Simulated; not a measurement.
# Pb_Si (0) in a 126-atom cell of Si3N4 (P6_3/m), part 2 of 2

Aim: the structure, spin and electronic states of Pb_Si in Si3N4 (P6_3/m) with charge 0. The model is a cell of 126 host atoms with 1 Si taken out and 1 Pb put in.

Plane-wave PAW DFT, PBEsol; relaxation and single points of a defect supercell.

So far: Starting point; Relaxing the atoms, PBEsol.

## (2) Relaxing the atoms, PBEsol (continued)

Level of this step: plane-wave PAW DFT, PBEsol; relaxation of all atoms of a defect supercell; PAW set soft_1.

The steps of the relaxation:

| step | energy less that of the first step (eV) | largest force component (eV/Å) |
| --- | --- | --- |
| 1 | 0.0000 | 17.4969 |
| 2 | -9.5954 | 6.3453 |
| 3 | -13.9354 | 1.5637 |
| 4 | -14.1277 | 0.8484 |
| 5 | -14.2661 | 0.2444 |
| 6 | -14.2849 | 0.0562 |
| 7 | -14.2863 | 0.0302 |
| 8 | -14.2866 | 0.0177 |

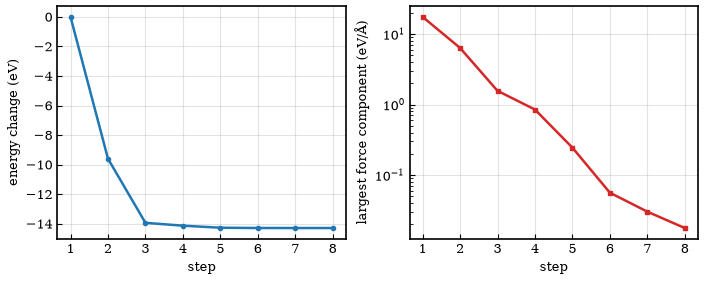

Energy and largest force along the relaxation.

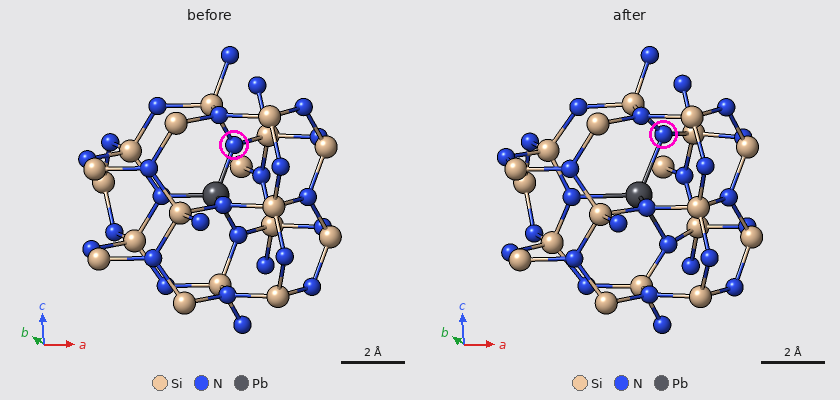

Before and after: the atoms that start within 5 Å of the centre. N113, which moves most, is ringed if it is among them.

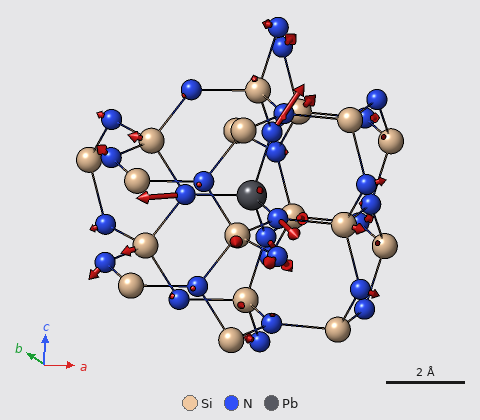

Displacements in the relaxation from the typed sites near the centre, exaggerated, the mean shift taken out; the longest in the cell stands for 0.43 Å.

The atoms that moved most (Å, from the sites as typed, ahead of the random displacement, the mean shift of all atoms taken out):

| atom | dx | dy | dz | length |
| --- | --- | --- | --- | --- |
| N113 | 0.110 | 0.251 | 0.329 | 0.428 |
| N71 | 0.102 | 0.246 | -0.323 | 0.419 |
| N62 | 0.310 | -0.241 | -0.004 | 0.392 |
| N67 | -0.245 | -0.282 | -0.001 | 0.374 |
| N76 | 0.022 | -0.200 | 0.001 | 0.201 |
| N119 | 0.002 | 0.159 | 0.036 | 0.163 |
| Si89 | 0.020 | 0.149 | 0.060 | 0.162 |
| Si47 | 0.020 | 0.147 | -0.060 | 0.160 |

The largest force component ends at 0.0177 eV/Å, within the tolerance of 0.02 eV/Å. The energy fell by 14.29 eV, counted from the randomly displaced start.

Neighbours of Pb44 at the end:

| atom | distance (Å) |
| --- | --- |
| N71 | 2.118 |
| N113 | 2.119 |
| N67 | 2.146 |
| N62 | 2.158 |
| Si86 | 2.948 |
| Si2 | 2.956 |
| N83 | 3.036 |
| Si56 | 3.135 |
| Si89 | 3.167 |
| Si47 | 3.168 |

## (3) Levels and charges at this geometry

Defect states can disperse in a cell of this size, so the energy is taken again at a 2×2×2 shifted mesh, on the relaxed structure. This run also reports how far each state near the gap is spread, and the spin density at the nuclei.

The sampling is now a 2×2×2 shifted mesh.

File q0_M2.point/input.yaml:

```yaml
crystal:
  checkpoint: "../q0_M2.relax.run"
  host: checkpoint
basis:
  ecutwfc: 420
  xc_grid: 2
hamiltonian:
  xc: pbesol
  pseudopotentials: { kind: paw, paw: { folder: soft_1 }, xc_functional: pbe }
kpoints:
  mp_grid: { grid: [2, 2, 2], shift: [0.5, 0.5, 0.5] }
magnetization:
  spin_polarized: true
  initial_magnetization: 2
  spin_locking: { lock_magnetization: hard }
scf:
  occupations: { method: fermi_dirac, width: 0.01 }
  max_iter: 100
output:
  forces: true
  eigenvalues: true
  charged_corrections:
    epsilon: [4.29, 4.29, 4.37]
    static_epsilon: [8.29, 8.29, 8.25]
    defect_position: [0.352834, 0.473222, 0.583333]
  eigenstates: { localisation: true }
  populations: true
  efg: {}
  band_densities: [{ bands: [v1, v1] }, { bands: [c1, c1] }]
  write_density: true
  write_potential: true
  volumetric_format: npy
  elf: true
checkpoint:
  read: "../q0_M2.relax.run"
  write: "../q0_M2.point.run"
  compress: false
  write_wavefunctions: false
  write_every: 100000
```

Command:

```
$ dft run input.yaml --threads 4 --pin off --max-ram 15073MiB --backend cpu --events-out ev --progress --plain --runs-dir out
```

Numbers of over 12 decimals in the logs are rounded to 6 here.

Output:

```text
[...]
crystal.checkpoint: the structure is that of <dir>, a `relax` run, at its step 8: its result, under pbesol at a charge of 0 e; 126 atoms read, 0 with a starting moment; crystal.structure_sha256 for this input is
Pb: output.efg is read without spin–orbit coupling, which moves field gradients at and beside such atoms by some per cent and up to a factor of two; PAW files take it under magnetization.noncollinear and magnetization.spin_orbit
[...]
Crystal: 126 atoms, lattice volume = 1318.628 Å³
Basis set: ecut = 420 eV, 25805 PW (Γ), exchange–correlation on 180×180×120 points (8 copies of the dense FFT grid, shifted against one another)
Bands: 420, of which v1, the nominal top of the filled ones, is band 293 counted from 1 (292 counted from 0)
Symmetry: 1 space group operations
[...]
k-points: 4 of 8 (time reversal used)
[...]
Stability of the state it starts from, as read at its close in the collinear treatment: not read negative (Ritz values of 1 − χ₀K, real part plus size of imaginary part, from 1.1 to 2.0, by its mixing steps under no symmetry); [...]
Starting moments: Σ|m| = 2 μB on 126 of 126 sites; this step starts from the density that it was given
[...]
iter 1 solved again at ethr=1.81e-5 eV; its pass at ethr=3.10e-3 eV (dr2=1.06e-1 eV) is discarded
[...]
SCF iter  12: F=-72090.079139 eV  HF=-72090.079139 eV  |F-HF|=1.00e-9  |Δ(HF+E_count)|=  1.75e-10  Δρ=1.98e-7 (↑1.11e-7 ↓1.98e-7)  dr2=1.80e-9  dr2_m=1.12e-10  M=2.000 μB ∫|m|=2.159 μB  ethr=6.77e-12  ⟨swp⟩=8.6  Hψ=17278  notcnv=0
SCF 1 converged in 12 iterations: F = -72090.079139 eV  dr2 = 1.80e-9
[...]
SCF converged after 12 iterations
[...]
Magnetization: 2.0000 μB (294.0000 up, 292.0000 down)
Absolute magnetization: 2.0955 μB (∫|ρ↑−ρ↓|, with the PAW one-centre terms)
[...]
Per-site moments (μB) at R_I (Å): [(-3.527785087640159e-6, 0.710745), (0.00033988, 0.685955), (1.3646842379244578e-5, 0.708614), [... 123 left out ...]
Free energy (F): -72090.079139 eV
[...]
Internal energy: -72090.072752 eV  (E = F + TS)
E sigma→0 (E₀):  -72090.075946 eV
Entropy (-TS):   -0.006387 eV (-0.051 meV/atom)
Fermi energy:    9.502899 (↑ 11.814284, ↓ 8.195541) eV
[...]
--- Forces (eV/Å), atoms counted from 1 ---
  atom   1  Si     0.04929108    -0.03913486     0.00427764
  atom   2  Si     0.06986193    -0.09356729     0.01689383
  [... 41 atoms left out ...]
  atom  44  Pb    -0.00033144    -0.08799192    -0.02189841
  [... 7 atoms left out ...]
  atom  52  Si    -0.00970499     0.11288517    -0.00311159
  [... 3 atoms left out ...]
  atom  56  Si    -0.11126904    -0.04513920    -0.00755636
  [... 5 atoms left out ...]
  atom  62  N     -0.00302021    -0.01685075     0.01059218
  [... 4 atoms left out ...]
  atom  67  N      0.01498274     0.00830876     0.01305892
  [... 3 atoms left out ...]
  atom  71  N     -0.00352334     0.08869402    -0.00870545
  [... 11 atoms left out ...]
  atom  83  N      0.00618669     0.02153188     0.00715535
  [... 2 atoms left out ...]
  atom  86  Si     0.10409637    -0.09821114    -0.00469526
  [... 26 atoms left out ...]
  atom 113  N     -0.01489024     0.08499819     0.00909860
  [... 13 atoms left out ...]
  max |Σ_I F_I| component: 5.23e-6 eV/Å
--- PAW observables at the nuclei: V_zz in 10²¹ V/m², potentials from the cell's mean, atoms counted from 1 ---
  [... 2 lines on atoms farther from the defect left out ...]
  atom   2  Si V_zz =    +1.943809   η = 0.7295   by run symmetry: allowed
            electrostatic potential = -1360.496866 V   contact ρ = 12820.465927 e/Å³   contact ρ_s (e/Å³): all electrons -0.032856, valence -0.031323
  [... 82 lines on atoms farther from the defect left out ...]
  atom  44  Pb V_zz =    -7.985290   η = 0.9860   by run symmetry: allowed
[...]
atom  52  Si V_zz =    -1.278738   η = 0.1320   by run symmetry: allowed
[...]
atom  56  Si V_zz =    +2.068374   η = 0.4623   by run symmetry: allowed
[...]
atom  62  N  V_zz =    -1.582258   η = 0.8415   by run symmetry: allowed
[...]
atom  67  N  V_zz =    -3.168373   η = 0.2334   by run symmetry: allowed
[...]
atom  71  N  V_zz =    -3.335492   η = 0.2364   by run symmetry: allowed
[...]
atom  83  N  V_zz =    -4.655621   η = 0.0095   by run symmetry: allowed
[...]
atom  86  Si V_zz =    +1.941197   η = 0.7486   by run symmetry: allowed
[...]
atom 113  N  V_zz =    -3.304267   η = 0.2401   by run symmetry: allowed
[...]
--- Band table (eV; the first three rows and the last of 8) ---
[...]
[... further k-points left out ...]
--- Löwdin populations: 126 sites ---
  site symbol       q [e]    m [muB]
     0     Si      2.6400    -0.0005
     1     Si      2.6611     0.0007
  [... 41 atoms left out ...]
    43     Pb     12.9450     0.3036
  [... 7 atoms left out ...]
    51     Si      2.6472    -0.0039
  [... 3 atoms left out ...]
    55     Si      2.6470    -0.0001
  [... 5 atoms left out ...]
    61      N      5.8574     0.2838
  [... 4 atoms left out ...]
    66      N      5.8979     0.2017
  [... 3 atoms left out ...]
    70      N      5.8975     0.1834
  [... 11 atoms left out ...]
    82      N      5.8889     0.0051
  [... 2 atoms left out ...]
    85     Si      2.6620     0.0008
  [... 26 atoms left out ...]
   112      N      5.8975     0.1881
  [... 13 atoms left out ...]
  spilling = 0.013959 (of n_electrons = 586.000000)
--- Band densities, each state counted as filled ---
  window                                       electrons  max residual (eV)  cut levels
  bands: [v1, v1]                    1.000000 + 1.000000             6.2e-7           0
  bands: [c1, c1]                    1.000000 + 1.000000             4.4e-4           0
```

Wall time 7.2 min (4 threads of Intel Xeon Platinum 8559C (Emerald Rapids), shared host); peak memory 10 GiB.

Reading the cycles: dr2 is the Hartree energy of the density residual (eV), the measure of convergence; HF is the Harris–Foulkes estimate of the energy, which meets the free energy F at convergence.

Under PBEsol at a 2×2×2 shifted mesh the largest force component on this structure is 0.14 eV/Å, so it isn't at rest in these settings.

From eigenstates.tsv, first k-point; energies on the run's zero. The participation number counts the atoms that a state is spread over, of 126; bands count from 0.

| spin | band | energy (eV) | occupation | participation | largest share on | share |
| --- | --- | --- | --- | --- | --- | --- |
| down | 287 | 7.832 | 1.00 | 35.8 | N106 | 0.10 |
| down | 288 | 7.894 | 1.00 | 37.4 | N103 | 0.08 |
| down | 289 | 7.961 | 1.00 | 38.7 | N71 | 0.09 |
| down | 290 | 8.007 | 1.00 | 39.9 | N66 | 0.06 |
| down | 291 | 8.138 | 1.00 | 22.3 | N62 | 0.13 |
| down | 292 | 8.187 | 0.70 | 11.9 | N62 | 0.24 |
| down | 293 | 11.230 | 0.00 | 7.4 | Pb44 | 0.26 |
| down | 294 | 12.823 | 0.00 | 95.9 | Si59 | 0.02 |
| down | 295 | 12.874 | 0.00 | 99.3 | Si100 | 0.02 |
| down | 296 | 12.922 | 0.00 | 106.6 | Si13 | 0.02 |
| down | 297 | 13.068 | 0.00 | 86.9 | Si4 | 0.02 |
| up | 288 | 7.825 | 1.00 | 40.4 | N71 | 0.08 |
| up | 289 | 7.885 | 1.00 | 36.5 | N62 | 0.07 |
| up | 290 | 7.935 | 1.00 | 34.6 | N24 | 0.07 |
| up | 291 | 7.998 | 1.00 | 53.6 | N62 | 0.07 |
| up | 292 | 8.065 | 1.00 | 33.9 | N67 | 0.09 |
| up | 293 | 10.809 | 1.00 | 7.1 | Pb44 | 0.27 |
| up | 294 | 12.815 | 0.00 | 99.5 | Si59 | 0.02 |
| up | 295 | 12.854 | 0.00 | 96.5 | Si2 | 0.03 |
| up | 296 | 12.907 | 0.00 | 109.6 | Si13 | 0.02 |
| up | 297 | 13.062 | 0.00 | 87.2 | Si4 | 0.02 |
| up | 298 | 13.091 | 0.00 | 84.3 | Si56 | 0.03 |

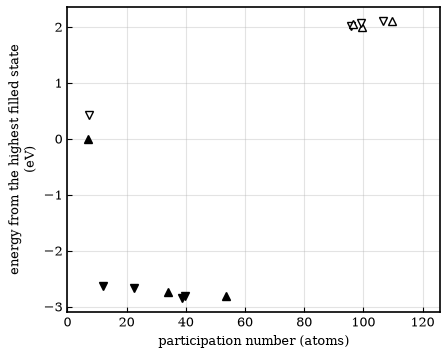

States next to the filling edge at the first k-point: energy against spread. Filled marks are occupied, open marks empty; triangles up and down are the spins.

Valence electrons by atom (Löwdin), nearest atoms first, with the excess over far atoms of the same element, which can also hold differences between inequivalent host sites (the log counts sites from 0):

| atom | distance from the centre (Å) | electrons | excess |
| --- | --- | --- | --- |
| Pb44 | 0.06 | 12.945 | - |
| N67 | 2.11 | 5.898 | -0.006 |
| N62 | 2.13 | 5.857 | -0.046 |
| N71 | 2.14 | 5.898 | -0.006 |
| N113 | 2.15 | 5.898 | -0.006 |
| Si2 | 2.95 | 2.661 | 0.020 |
| Si86 | 2.95 | 2.662 | 0.021 |
| N83 | 3.06 | 5.889 | -0.015 |

The largest moments in the atoms' spheres: N62 0.20, N67 0.14, N113 0.14, N71 0.13, Pb44 0.10, N20 0.04 μB.

Contact couplings A = (2/3) μ0 ge μB gN μN ρs / (2S h), for each element's most abundant magnetic isotope:

| atom | isotope | distance from the centre (Å) | contact spin density (e/Å³) | A (MHz) |
| --- | --- | --- | --- | --- |
| Pb44 | 207Pb | 0.06 | 219 | 15415.9 |
| N67 | 14N | 2.11 | 1.33 | 31.8 |
| N113 | 14N | 2.15 | 1.07 | 25.6 |
| N71 | 14N | 2.14 | 1.05 | 25.2 |
| N62 | 14N | 2.13 | 0.849 | 20.3 |
| Si52 | 29Si | 3.16 | -0.0832 | 5.5 |
| Si91 | 29Si | 3.19 | -0.0610 | 4.0 |
| Si49 | 29Si | 3.19 | -0.0593 | 3.9 |
| Si56 | 29Si | 3.13 | -0.0553 | 3.6 |
| Si89 | 29Si | 3.22 | -0.0472 | 3.1 |

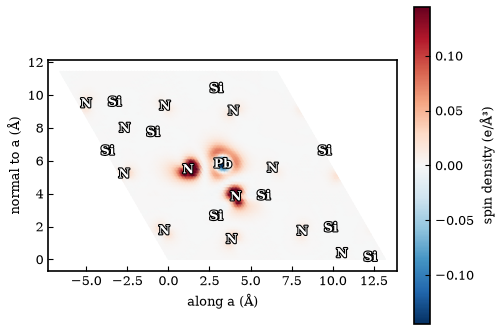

Spin density in the ab plane at fractional z = 0.583, through the centre, with atoms of Si and Pb and N within 0.45 Å of it.

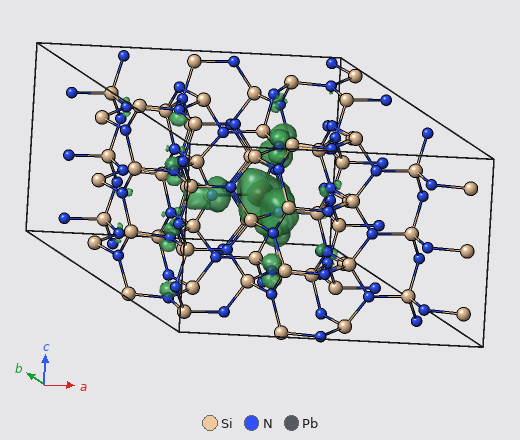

Surfaces of spin density = ±0.021 e/Å³, which hold about 50 % of the integral of its size. The two colours are the two signs.

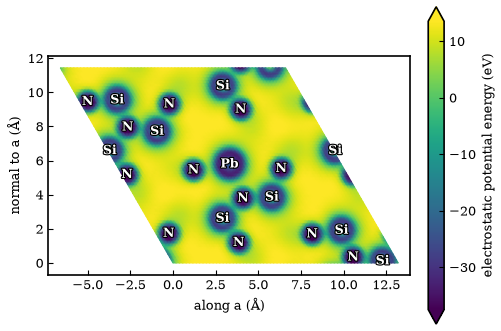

Electrostatic potential energy in the ab plane at fractional z = 0.583, through the centre, with atoms of Si and Pb and N within 0.45 Å of it. With pseudopotentials it is smooth inside the atoms' cores, unlike the true potential.

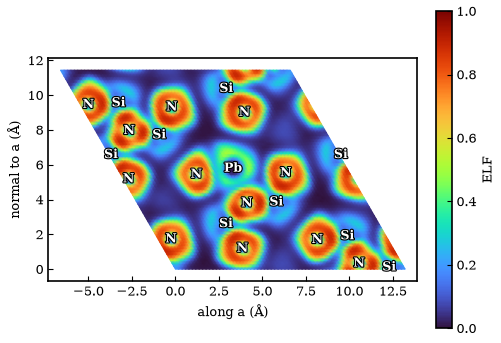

ELF in the ab plane at fractional z = 0.583, through the centre, with atoms of Si and Pb and N within 0.45 Å of it. It is the smooth field of the valence electrons, not physical close to the nuclei.

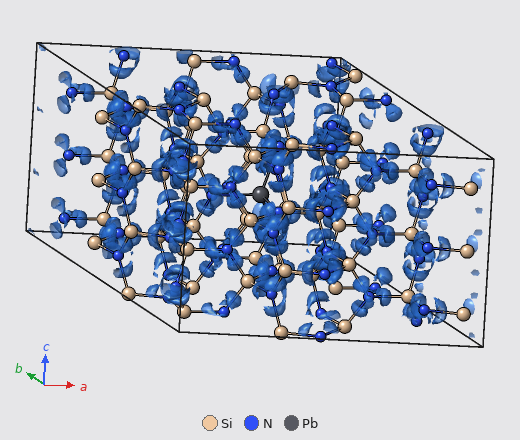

Surface of ELF = 0.83.

From the caveats of place-levels on the PBEsol run of this state at a 2×2×2 shifted mesh, each cut to its opening words:

- charge 0 (2 μB): its displacements don't fall off away from the defect: farther atoms stand 0.036 Å off the host's places
- charge 0 (2 μB): its moments are held at its close (magnetization.spin_locking), by a field of 1.307 eV a Bohr magneton, and its energy and levels are of the state that this [...]

## (4) What came out

| Item | Value |
| --- | --- |
| charge | 0 |
| total moment | 2.00 μB, locked in the input |
| energy over the lowest state of this charge, uncorrected | 2.94 eV |
| energy gained in the first finished relaxation of this state as set up | 14.29 eV, from the randomly displaced start |
| largest displacement from the ideal sites | 0.43 Å |
| neighbours of Pb44 | N 2.12, N 2.12, N 2.15, N 2.16, Si 2.95, Si 2.96 Å |
| move of Pb44 off its site | 0.06 Å |
| states at the filling edge | filled in part |
| largest moment in an atom's sphere | 0.20 μB on N62 |

**Reading.** At charge 0 the cell relaxes by 14.29 eV from its start (a figure that depends in part on that start) in its first finished relaxation; after the last one (PBEsol) atoms stand up to 0.43 Å from the ideal sites. place-levels (PBEsol) holds charge 0 at 0 μB (lowest) and 2 μB (2.94 eV over the lowest), and puts (+1/0) at 0.00 eV (with band filling) and (0/−1) at 3.05 eV (no change of the lowest state) above the valence top, with a gap of 4.19 eV. Another run of this charge, with another spin or start, lies 2.94 eV lower under PBEsol at a 2×2×2 shifted mesh, so this is not the ground state. The energy fell by 14.287 eV from the randomly displaced start; against the sites as typed, N113 ends farthest off, by 0.43 Å, once the mean shift is taken out. Under PBEsol at a 2×2×2 shifted mesh, some levels at the filling edge are filled in part, under a smearing of 0.01 eV. Keep in mind: the images are only 8.7 Å apart; PBEsol makes the gap too small and tends to spread out bound carriers; spin–orbit coupling, which can matter with heavy atoms, is left out; force components of up to 0.14 eV/Å remain in a run at the final settings.

[Logs are printed without paths, hosts, clocks, repeated set-up lines and the standing remarks that a program may print on its own settings, such as how far it seeks lower states.]

[Hosts, paths, dates, database ids (printed as entryN), source tags and the programs' standing remarks are cut or masked in the printed files.]

[A defect's name tells the site on which it was built; relaxed atoms can leave that site.]

[For some hosts the program warned that the k-mesh of the response run may be too coarse for force constants and the static dielectric constant; such warnings are not shown here.]
